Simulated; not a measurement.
# MgO (Fm-3m): the host for defect calculations

Before any defect goes in: MgO (Fm-3m) at rest, and how it screens a charge.

Method: plane-wave PAW DFT, PBE; relaxation of the host's cell and atoms, in the first sound run; inputs show where later runs differ.

**What experiment says.**

For MgO, rocksalt (phase in multiphase steam-pyrolysed phosphate tailings), “Study on Pyrolysis Characteristics of Phosphate Tailings under H2O Atmosphere” (2024, pmc:11084758) gives, by powder XRD, Rietveld refinement: lattice constant a 4.21322 ± 5e-05 Å [refined as one phase in multiphase pyrolysed phosphate tailings, not a pure sample].

For MgO, rocksalt (wedged single crystal slab, 295 K), “Infrared Optical Properties of Ferropericlase (Mg1-xFexO): Experiment and Theory” (2007, arxiv:0704.2267) gives, by infrared reflectance, oscillator fit: ε∞ (high-frequency dielectric constant) 2.95 ± 0.1.

Report form: the programs' logs are mostly left out.

### 1. The starting structure

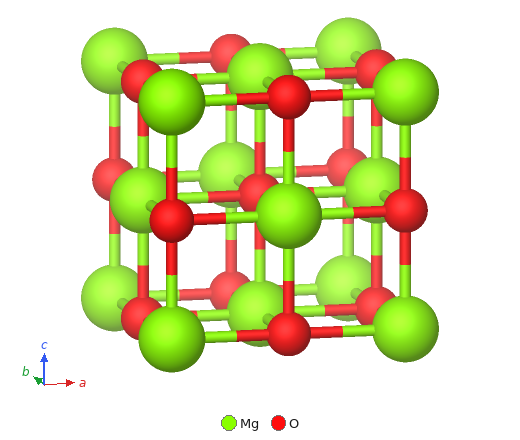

The cell as given, slightly off an axis (magnesium green, oxygen red). This picture shows the conventional cell, with its axes. Some periodic images of atoms are drawn too.

### 2. Host cell relaxation

Lattice and positions are set free, within the symmetry that the program keeps.

The input, cell/input.yaml:

```yaml
crystal:
  lattice:
    - [0.0, 2.1072019, 2.1072019]
    - [2.1072019, 0.0, 2.1072019]
    - [2.1072019, 2.1072019, 0.0]
  atoms:
    - { symbol: Mg, position: [0.0, 0.0, 0.0] }
    - { symbol: O, position: [0.5, 0.5, 0.5] }
basis:
  ecutwfc: 420
  xc_grid: 2
hamiltonian:
  xc: pbe
kpoints:
  mp_grid: { grid: [11, 11, 11] }
scf:
  occupations: { method: fixed }
  max_iter: 100
relax:
  f_tol: 0.005
  max_steps: 60
  cell: {}
output:
  forces: true
  stress: true
checkpoint:
  write: "../cell.run"
  compress: false
  write_wavefunctions: false
  write_every: 100000
```

Run with:

```console
$ dft run input.yaml --threads 4 --pin off --max-ram 7536MiB --backend cpu --events-out ev --progress --plain --runs-dir out
```

Elapsed: 1.6 s, on 4 threads of AMD EPYC 9R45 (Zen 5), shared host; peak memory 0.34 GiB.

The steps of the relaxation:

```csv
step,energy less that of the first step (eV),largest force component (eV/Å),pressure (GPa),volume (Å³)
1,0.0000,0.0000,4.40,18.71
2,-0.0038,0.0000,2.41,18.93
3,-0.0049,0.0000,0.08,19.21
4,-0.0049,0.0000,0.00,19.21
5,-0.0072,0.0000,0.22,19.21
6,-0.0071,0.0000,0.01,19.24
7*,-0.0071,0.0000,0.01,19.24
```

Relaxation steps marked * repeat the geometry before them on a plane-wave basis chosen anew for their cell, so energy and pressure can jump there. The log counts 2 steps on a newly chosen plane-wave basis, not all of them marked here; energy and pressure can jump at such steps.

Forces are held to the 48 operations that the run works with; a distortion that breaks them can't arise in this run.

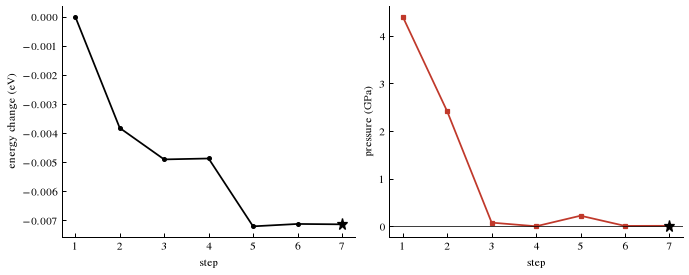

Energy and pressure along the relaxation. Stars mark steps on a basis chosen anew.

```csv
"conventional cell, symmetrised",before,after,change
a (Å),4.214,4.254,+0.9 %
b (Å),4.214,4.254,+0.9 %
c (Å),4.214,4.254,+0.9 %
volume (Å³/atom),9.36,9.62,+2.8 %
```

The relaxed structure:

```xyz
2
Lattice="0.0000 2.1269 2.1269 2.1269 0.0000 2.1269 2.1269 2.1269 0.0000" Properties=species:S:1:pos:R:3 pbc="T T T"
Mg    0.0000    0.0000    0.0000
O     2.1269    2.1269    2.1269
```

This step gave:

```
pressure : 0.01108 GPa
```

The relaxation ends with a pressure of 0.01 GPa.

### 3. Dielectric tensors of the host

The response to a uniform electric field gives the electronic dielectric tensor.

This step: plane-wave PAW DFPT, PBE; dielectric tensors, Born charges and zone-centre modes of the host.

The input, eps/input.yaml:

```yaml
crystal:
  lattice:
    - [0.0, 2.1268509007, 2.1268509007]
    - [2.1268509007, 0.0, 2.1268509007]
    - [2.1268509007, 2.1268509007, 0.0]
  atoms:
    - { symbol: Mg, position: [0.0, 0.0, 0.0] }
    - { symbol: O, position: [0.5, 0.5, 0.5] }
basis:
  ecutwfc: 420
hamiltonian:
  xc: pbe
kpoints:
  mp_grid: { grid: [10, 10, 10] }
scf:
  occupations: { method: fixed }
  max_iter: 100
phonons:
  method: dfpt
  dielectric: true
  rigid_motions: translations
```

It took 1.5 s on 4 threads; peak memory 0.42 GiB.

Electronic dielectric tensor:

```
3.24 0.00 0.00
0.00 3.24 0.00
0.00 0.00 3.24
```

Static dielectric tensor:

```
11.19  0.00  0.00
 0.00 11.19  0.00
 0.00  0.00 11.19
```

The electronic dielectric tensor is isotropic, 3.24. The static dielectric tensor is isotropic, 11.19.

### 4. Results

| Quantity | Value |
| --- | --- |
| primitive cell vectors, lengths | 3.008, 3.008, 3.008 Å |
| electronic dielectric constant | 3.24 |
| static dielectric constant | 11.19 |
| gap on the k-mesh of the response run (PBE) | 4.46 eV |

In words: The cell grew by 2.8 % in volume. The k-mesh can miss the band edges, so this gap is an upper bound at this level. All at zero temperature.

Calculation against experiment:

| quantity | measured | PBE |
| --- | --- | --- |
| lattice constant a (Å) | 4.21322 | 4.254 (+1.0 %) |
| ε∞ (mean of the tensor) | 2.95 | 3.24 (+9.8 %) |

Measured values from pmc:11084758 (2024) and arxiv:0704.2267 (2007).

How well it matches: The lattice constant a is off by +1.0 %: fair agreement. The ε∞ is off by +9.8 %: fair agreement. The grades are ours: good and fair within 0.7 and 1.5 % for the lattice constant a and 7 and 18 % for the ε∞. Zero-point motion and thermal expansion are not in the computed lattice constants. As a rule both would widen the computed cell, so the excess over experiment is if anything larger than shown.

[Logs are printed without paths, hosts, clocks, repeated set-up lines and the standing remarks that a program may print on its own settings, such as how far it seeks lower states.]

[Hosts, paths, dates, database ids (printed as entryN), source tags and the programs' standing remarks are cut or masked in the printed files.]

[Runs of the host that timed out are not shown.]

[For some hosts the program warned that the k-mesh of the response run may be too coarse for force constants and the static dielectric constant; such warnings are not always shown.]
